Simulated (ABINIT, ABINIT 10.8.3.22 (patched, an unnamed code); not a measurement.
**KMgF3 (Pm-3m): bands and cutoff in G0W0 with ABINIT**

What does each rung of G0W0 on KMgF3 (Pm-3m) cost, and what does it buy?

Program: ABINIT 10.8.3.22 (patched build). Level of theory: PBE and many-body steps on it, plane waves. Results are calculated unless marked as measured.

## (1) Set-up

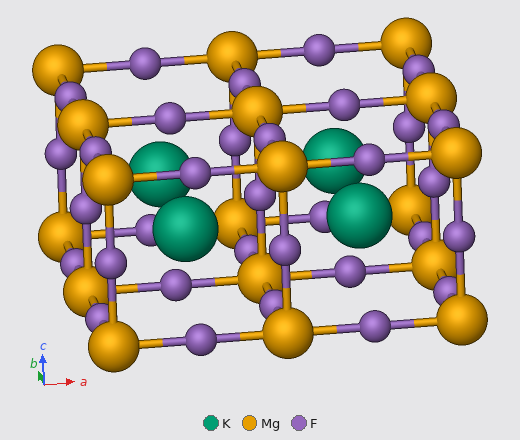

The starting structure, seen slightly off an axis (potassium teal, magnesium orange, fluorine purple). 2×2×1 cells are drawn. Some periodic images of atoms are drawn too.

Coordinates:

```cif
data_structure
_symmetry_space_group_name_H-M 'Pm-3m'
_symmetry_Int_Tables_number 221
_cell_length_a 3.9859
_cell_length_b 3.9859
_cell_length_c 3.9859
_cell_angle_alpha 90.000
_cell_angle_beta 90.000
_cell_angle_gamma 90.000
_cell_volume 63.33
loop_
_atom_site_label
_atom_site_type_symbol
_atom_site_symmetry_multiplicity
_atom_site_Wyckoff_symbol
_atom_site_fract_x
_atom_site_fract_y
_atom_site_fract_z
_atom_site_occupancy
K1 K 1 b 0.50000 0.50000 0.50000 1
Mg1 Mg 1 a 0.00000 0.00000 0.00000 1
F1 F 3 d 0.50000 0.00000 0.00000 1
```

The cell and positions come from the Crystallography Open Database and are kept as given unless a step says otherwise.

## (2) Empty states on the mesh, 2×2×2 mesh, 134 bands

This step: ABINIT 10.8.3.22 (patched build); DFT, PBE, plane waves, norm-conserving pseudopotentials.

The sums over transitions need many empty states on a uniform mesh; this step solves for them.

Input file run.abi:

```
acell 3*1.0 Angstrom
rprim 
  3.985900000000 0.000000000000 0.000000000000
  0.000000000000 3.985900000000 0.000000000000
  0.000000000000 0.000000000000 3.985900000000
ntypat 3
znucl 19 12 9
natom 5
typat 1 2 3 3 3
xred 
  0.500000000000 0.500000000000 0.500000000000
  0.000000000000 0.000000000000 0.000000000000
  0.500000000000 0.000000000000 0.000000000000
  0.000000000000 0.500000000000 0.000000000000
  0.000000000000 0.000000000000 0.500000000000
pp_dirpath "pseudos"
pseudos "K.upf, Mg.upf, F.upf"
ecut 38
ngkpt 2 2 2
nshiftk 1
shiftk 0 0 0
kptopt 1
chksymbreak 0
iscf -2
irdden 1
istwfk *1
nband 134
nbdbuf 12
tolwfr 1e-09
nstep 60
prtvol 0
indata_prefix "in"
outdata_prefix "out"
tmpdata_prefix "tmp"
```

The run is started by

```console
abinit run.abi > log
```

Numbers of over 12 decimals in the logs are rounded to 6 here.

What it wrote:

```text
.Version 10.8.3.22 of ABINIT. v10.8.2 released Aug 2026.

 Symmetries : space group Pm -3 m (#221); Bravais cP (primitive cubic)
[... echo of the input left out ...]
== DATASET  1 ==================================================================
-   mpi_nproc: 1, omp_nthreads: -1 (-1 if OMP is not activated)

--- !DatasetInfo
iteration_state: {dtset: 1, }
dimensions: {natom: 5, nkpt: 4, mband: 134, nsppol: 1, nspinor: 1, nspden: 1, mpw: 4801, }
cutoff_energies: {ecut:  38.0, pawecutdg:  -1.0, }
[...]
2.68626    2.73783    2.75186    2.80872    2.80872    2.86245    2.86245    2.86245
   2.86510    2.86510    2.86510    3.01706    3.01706    3.01706    3.04158    3.04265
   3.04266    3.07573    3.07576    3.07584    3.13209    3.13412
 prteigrs : prtvol=0 or 1, do not print more k-points.

== END DATASET(S) ==============================================================
================================================================================

 -outvars: echo values of variables after computation  --------
            nband         134
             nkpt           4
          spgroup         221
 [... the other variables as echoed above ...]

 Calculation completed.
```

Wall time 67 s (1 MPI rank of Arm Neoverse V2, shared host); peak memory 0.11 GiB.

Numbers from this step:

| Property | Result |
| --- | --- |
| gap | 7.354 eV |
| k of the valence top | 0.5, 0.5, 0.5 |
| k of the conduction bottom | 0, 0, 0 |
| least direct gap | 7.679 eV |
| k points computed | 4 |
| lowest point of the top converged band, above the valence top | 75.4994 eV |

On this mesh the gap is 7.354 eV.

The density comes from a self-consistent run that is not shown.

## (3) Screening, 2×2×2 mesh, 32 bands, screening to 62.6 eV

The RPA dielectric matrix is built and inverted for each q.

This step: RPA screening on PBE, plane waves, norm-conserving pseudopotentials.

Edit run.abi of step 2 so:

```diff
@@ -23,10 +23,11 @@
 chksymbreak 0
-iscf -2
-irdden 1
 istwfk *1
-nband 134
-nbdbuf 12
-tolwfr 1e-09
-nstep 60
-prtvol 0
+occopt 1
+irdwfk 1
+optdriver 3
+nband 32
+ecuteps 2.3
+inclvkb 2
+awtr 1
+symchi 1
 indata_prefix "in"
```

The run is started by

```console
abinit run.abi > log
```

What it wrote:

```text
.Version 10.8.3.22 of ABINIT. v10.8.2 released Aug 2026.

 Symmetries : space group Pm -3 m (#221); Bravais cP (primitive cubic)
[... echo of the input left out ...]
== DATASET  1 ==================================================================
-   mpi_nproc: 1, omp_nthreads: -1 (-1 if OMP is not activated)

--- !DatasetInfo
iteration_state: {dtset: 1, }
dimensions: {natom: 5, nkpt: 4, mband: 32, nsppol: 1, nspinor: 1, nspden: 1, mpw: 4801, }
cutoff_energies: {ecut:  38.0, pawecutdg:  -1.0, }
electrons: {nelect:   4.00000000E+01, charge:   0.00000000E+00, occopt:   1.00000000E+00, tsmear:   1.00000000E-02, }

 SCREENING: Calculation of the susceptibility and dielectric matrices

 Based on a program developped by R.W. Godby, V. Olevano, G. Onida, and L. Reining.
 Incorporated in ABINIT by V. Olevano, G.-M. Rignanese, and M. Torrent.
.Using double precision arithmetic ; gwpc =  8

[... cell and pseudopotentials left out ...]
--------------------------------------------------------------------------------

 ==== K-mesh for the wavefunctions ====
 Number of points in the irreducible wedge :     4
[... list of points left out ...]
 Together with 48 symmetry operations and time-reversal symmetry
 yields     8 points in the full Brillouin Zone.

 ==== Q-mesh for the screening function ====
 Number of points in the irreducible wedge :     4
[... list of points left out ...]
 Together with 48 symmetry operations and time-reversal symmetry
 yields     8 points in the full Brillouin Zone.

 setmesh: FFT mesh size selected  =    25x   25x   25
          total number of points  =        15625

 vcoul_init : cutoff-mode = AUXILIARY_FUNCTION
 q-points for optical limit:   1
     1)      0.000010    0.000020    0.000030

- screening: taking advantage of time-reversal symmetry
- Maximum band index for partially occupied states nbvw = 20
- Remaining bands to be divided among processors   nbcw = 12
- Number of bands treated by each node ~12

 Number of electrons calculated from density =   40.0000; Expected =   40.0000
 average of density, n =  0.093602
 r_s =    1.3663
 omega_plasma =   29.5119 [eV]

 calculating chi0 at frequencies [eV] :
  1    0.000000E+00    0.000000E+00
  2    0.000000E+00    2.951194E+01

--------------------------------------------------------------------------------
  q-point number  1        q = ( 0.000000, 0.000000, 0.000000) [r.l.u.]
--------------------------------------------------------------------------------
[... chi0 elements left out ...]
 For q-point:  0.000010 0.000020 0.000030
  dielectric constant =   1.8471
  dielectric constant without local fields =   1.9351

  Average fulfillment of the sum rule on Im[epsilon] for q-point    1 :     12.13  [%]
[... wings left out ...]
  q-point number  2        q = ( 0.500000, 0.000000, 0.000000) [r.l.u.]
--------------------------------------------------------------------------------
[... chi0 elements left out ...]
  Average fulfillment of the sum rule on Im[epsilon] for q-point    2 :     18.35  [%]

 [... 2 further q-points ...]
```

Wall time 5.2 s (1 MPI rank); peak memory 0.2 GiB.

Numbers from this step:

```yaml
eps_infinity_with_local_fields_on_this_mesh_along_the_program_s_q_direction: 1.847
the_same_without_local_fields: 1.935
plasma_frequency: 29.51 eV
plane_waves_in_the_screening_matrix: 81
```

Local fields lower ε∞ by 5 %. On a Γ-centred mesh this coarse the value itself is usually too large, while a short band sum pulls it down.

## (4) 32 bands, 62.6 eV

The self-energy is evaluated for the states that the input lists, and the levels follow from it, in one-shot runs by the linearised quasiparticle equation.

This step: G0W0 on PBE, plane waves, norm-conserving pseudopotentials.

Edit run.abi of step 3 so:

```diff
@@ -26,8 +26,17 @@
 irdwfk 1
-optdriver 3
+optdriver 4
 nband 32
+gwcalctyp 0
+ecutsigx 38
+symsigma 1
+nkptgw 2
+kptgw 
+  0.5000000000 0.5000000000 0.5000000000
+  0.0000000000 0.0000000000 0.0000000000
+bdgw 
+  18 23
+  18 23
 ecuteps 2.3
-inclvkb 2
-awtr 1
-symchi 1
+irdscr 1
+ppmodel 1
 indata_prefix "in"
```

The run is started by

```console
abinit run.abi > log
```

What it wrote:

```text
.Version 10.8.3.22 of ABINIT. v10.8.2 released Aug 2026.

 Symmetries : space group Pm -3 m (#221); Bravais cP (primitive cubic)
[... echo of the input left out ...]
== DATASET  1 ==================================================================
-   mpi_nproc: 1, omp_nthreads: -1 (-1 if OMP is not activated)

--- !DatasetInfo
iteration_state: {dtset: 1, }
dimensions: {natom: 5, nkpt: 4, mband: 32, nsppol: 1, nspinor: 1, nspden: 1, mpw: 4801, }
cutoff_energies: {ecut:  38.0, pawecutdg:  -1.0, }
electrons: {nelect:   4.00000000E+01, charge:   0.00000000E+00, occopt:   1.00000000E+00, tsmear:   1.00000000E-02, }

 SIGMA: Calculation of the GW corrections

 Based on a program developped by R.W. Godby, V. Olevano, G. Onida, and L. Reining.
 Incorporated in ABINIT by V. Olevano, G.-M. Rignanese, and M. Torrent.
.Using double precision arithmetic ; gwpc =  8

[... cell and pseudopotentials left out ...]
--------------------------------------------------------------------------------

 ==== K-mesh for the wavefunctions ====
 Number of points in the irreducible wedge :     4
[... list of points left out ...]
 Together with 48 symmetry operations and time-reversal symmetry
 yields     8 points in the full Brillouin Zone.

 ==== Q-mesh for screening function ====
 Number of points in the irreducible wedge :     4
[... list of points left out ...]
 Together with 48 symmetry operations and time-reversal symmetry
 yields     8 points in the full Brillouin Zone.

 vcoul_init : cutoff-mode = AUXILIARY_FUNCTION
 q-points for optical limit:   1
     1)      0.000010    0.000020    0.000030
 setmesh: FFT mesh size selected  =    45x   45x   45
          total number of points  =        91125

 Number of electrons calculated from density =   40.0000; Expected =   40.0000
 average of density, n =  0.093602
 r_s =    1.3663
 omega_plasma =   29.5119 [eV]

 === KS Band Gaps ===
  >>>> For spin  1
   Minimum direct gap =   7.6793 [eV], located at k-point      :   0.0000  0.0000  0.0000
   Fundamental gap    =   7.3534 [eV], Top of valence bands at :   0.5000  0.5000  0.5000
                                       Bottom of conduction at :   0.0000  0.0000  0.0000
 SIGMA fundamental parameters:
 PLASMON POLE MODEL  1
 number of plane-waves for SigmaX                 4801
 number of plane-waves for SigmaC and W             81
 number of plane-waves for wavefunctions          4801
 number of bands                                    32
 number of independent spin polarizations            1
 number of spinorial components                      1
 number of k-points in IBZ                           4
 number of q-points in IBZ                           4
 number of symmetry operations                      48
 number of k-points in BZ                            8
 number of q-points in BZ                            8
 number of frequencies for dSigma/dE                 9
 frequency step for dSigma/dE [eV]                0.25
 number of omega for Sigma on real axis              0
 max omega for Sigma on real axis  [eV]           0.00
 zcut for avoiding poles [eV]                     0.10

 EPSILON^-1 parameters (SCR file):
 dimension of the eps^-1 matrix on file             81
 dimension of the eps^-1 matrix used                81
 number of plane-waves for wavefunctions          4801
 number of bands                                    32
 number of q-points in IBZ                           4
 number of frequencies                               2
 number of real frequencies                          1
 number of imag frequencies                          1

 matrix elements of self-energy operator (all in [eV])

 Perturbative Calculation

--- !SelfEnergy_ee
iteration_state: {dtset: 1, }
kpoint     : [   0.500,    0.500,    0.500, ]
spin       : 1
KS_gap     :   10.483
QP_gap     :   16.542
Delta_QP_KS:    6.059
data: !SigmaeeData |
     Band     E0 <VxcDFT>   SigX SigC(E0)      Z dSigC/dE  Sig(E)    E-E0       E
       18   0.825 -22.989 -30.354   4.401   0.827  -0.209 -25.441  -2.452  -1.627
       19   0.825 -22.989 -30.354   4.401   0.827  -0.209 -25.441  -2.452  -1.627
       20   0.825 -22.989 -30.354   4.401   0.827  -0.209 -25.441  -2.452  -1.627
       21  11.308 -11.314  -5.632  -1.719   0.910  -0.099  -7.707   3.607  14.915
       22  11.308 -11.314  -5.632  -1.719   0.910  -0.099  -7.707   3.607  14.915
       23  11.308 -11.314  -5.632  -1.719   0.910  -0.099  -7.707   3.607  14.915

--- !SelfEnergy_ee
iteration_state: {dtset: 1, }
kpoint     : [   0.000,    0.000,    0.000, ]
spin       : 1
KS_gap     :    7.679
QP_gap     :   12.657
Delta_QP_KS:    4.977
data: !SigmaeeData |
     Band     E0 <VxcDFT>   SigX SigC(E0)      Z dSigC/dE  Sig(E)    E-E0       E
[...]
21   8.179 -10.716  -6.020  -1.911   0.909  -0.100  -8.184   2.533  10.711
       22  10.942 -10.106  -4.678  -1.696   0.911  -0.097  -6.704   3.402  14.344
       23  10.942 -10.106  -4.678  -1.696   0.911  -0.097  -6.704   3.402  14.344

== END DATASET(S) ==============================================================
================================================================================

 -outvars: echo values of variables after computation  --------
           etotal      0.0000000000E+00
            nband          32
             nkpt           4
          spgroup         221
 [... the other variables as echoed above ...]

 Calculation completed.
```

Wall time 3.9 s (1 MPI rank); peak memory 0.25 GiB.

Numbers from this step:

```yaml
g0w0_gap_on_the_points_computed: 12.34 eV
starting_gap_on_the_mesh: 7.354 eV
k_of_the_valence_top: 0.5, 0.5, 0.5
k_of_the_conduction_bottom: 0, 0, 0
z_at_the_valence_top: 0.827
z_at_the_conduction_bottom: 0.909
least_direct_g0w0_gap_on_the_computed_points: 12.66 eV
```

The gap on the mesh goes from 7.35 eV to 12.34 eV, a correction of +4.98 eV.

## (5) Screening, 2×2×2 mesh, 61 bands, screening to 114.3 eV

This step: RPA screening on PBE, plane waves, norm-conserving pseudopotentials.

Edit run.abi of step 4 so:

```diff
@@ -26,17 +26,8 @@
 irdwfk 1
-optdriver 4
-nband 32
-gwcalctyp 0
-ecutsigx 38
-symsigma 1
-nkptgw 2
-kptgw 
-  0.5000000000 0.5000000000 0.5000000000
-  0.0000000000 0.0000000000 0.0000000000
-bdgw 
-  18 23
-  18 23
-ecuteps 2.3
-irdscr 1
-ppmodel 1
+optdriver 3
+nband 61
+ecuteps 4.2
+inclvkb 2
+awtr 1
+symchi 1
 indata_prefix "in"
```

The run is started by

```console
abinit run.abi > log
```

What it wrote:

```text
.Version 10.8.3.22 of ABINIT. v10.8.2 released Aug 2026.

 Symmetries : space group Pm -3 m (#221); Bravais cP (primitive cubic)
[... echo of the input left out ...]
== DATASET  1 ==================================================================
-   mpi_nproc: 1, omp_nthreads: -1 (-1 if OMP is not activated)

--- !DatasetInfo
iteration_state: {dtset: 1, }
dimensions: {natom: 5, nkpt: 4, mband: 61, nsppol: 1, nspinor: 1, nspden: 1, mpw: 4801, }
cutoff_energies: {ecut:  38.0, pawecutdg:  -1.0, }
electrons: {nelect:   4.00000000E+01, charge:   0.00000000E+00, occopt:   1.00000000E+00, tsmear:   1.00000000E-02, }

 SCREENING: Calculation of the susceptibility and dielectric matrices

 Based on a program developped by R.W. Godby, V. Olevano, G. Onida, and L. Reining.
 Incorporated in ABINIT by V. Olevano, G.-M. Rignanese, and M. Torrent.
.Using double precision arithmetic ; gwpc =  8

[... cell and pseudopotentials left out ...]
--------------------------------------------------------------------------------

 ==== K-mesh for the wavefunctions ====
 Number of points in the irreducible wedge :     4
[... list of points left out ...]
 Together with 48 symmetry operations and time-reversal symmetry
 yields     8 points in the full Brillouin Zone.

 ==== Q-mesh for the screening function ====
 Number of points in the irreducible wedge :     4
[... list of points left out ...]
 Together with 48 symmetry operations and time-reversal symmetry
 yields     8 points in the full Brillouin Zone.

 setmesh: FFT mesh size selected  =    27x   27x   27
          total number of points  =        19683

 vcoul_init : cutoff-mode = AUXILIARY_FUNCTION
 q-points for optical limit:   1
     1)      0.000010    0.000020    0.000030

- screening: taking advantage of time-reversal symmetry
- Maximum band index for partially occupied states nbvw = 20
- Remaining bands to be divided among processors   nbcw = 41
- Number of bands treated by each node ~41

 Number of electrons calculated from density =   40.0000; Expected =   40.0000
 average of density, n =  0.093602
 r_s =    1.3663
 omega_plasma =   29.5119 [eV]

 calculating chi0 at frequencies [eV] :
  1    0.000000E+00    0.000000E+00
  2    0.000000E+00    2.951194E+01

--------------------------------------------------------------------------------
  q-point number  1        q = ( 0.000000, 0.000000, 0.000000) [r.l.u.]
--------------------------------------------------------------------------------
[... chi0 elements left out ...]
 For q-point:  0.000010 0.000020 0.000030
  dielectric constant =   2.0149
  dielectric constant without local fields =   2.1493

  Average fulfillment of the sum rule on Im[epsilon] for q-point    1 :     30.43  [%]
[... wings left out ...]
  q-point number  2        q = ( 0.500000, 0.000000, 0.000000) [r.l.u.]
--------------------------------------------------------------------------------
[... chi0 elements left out ...]
  Average fulfillment of the sum rule on Im[epsilon] for q-point    2 :     38.22  [%]

 [... 2 further q-points ...]
```

The job ended after 14 s (1 MPI rank; peak memory 0.21 GiB).

Numbers from this step:

```yaml
eps_infinity_with_local_fields_on_this_mesh_along_the_program_s_q_direction: 2.015
the_same_without_local_fields: 2.149
plasma_frequency: 29.51 eV
plane_waves_in_the_screening_matrix: 179
```

(Part 1 of 2 ends here.)

[Paths, hosts, dates, memory and timing lines, banners, echoed tables and standing remarks are left out of the program output.]

[Logs are printed without paths, hosts, clocks, repeated set-up lines and the standing remarks that a program may print on its own settings, such as how far it seeks lower states.]

[Runs of the session that timed out or met a known fault of the program may be left out.]

[Hosts, paths, dates, database ids (printed as entryN), source tags and the programs' standing remarks are cut or masked in the printed files.]

[G0W0 gaps are taken among the corrected bands and points alone; a level outside them can change the order at an edge.]

[Where the unnamed code stands beside ABINIT at settings called matched, ABINIT's density can come from a denser mesh and the files from another edition; pairs whose starting gaps differed by over 0.03 eV were left out, so agreement reads better than it is.]
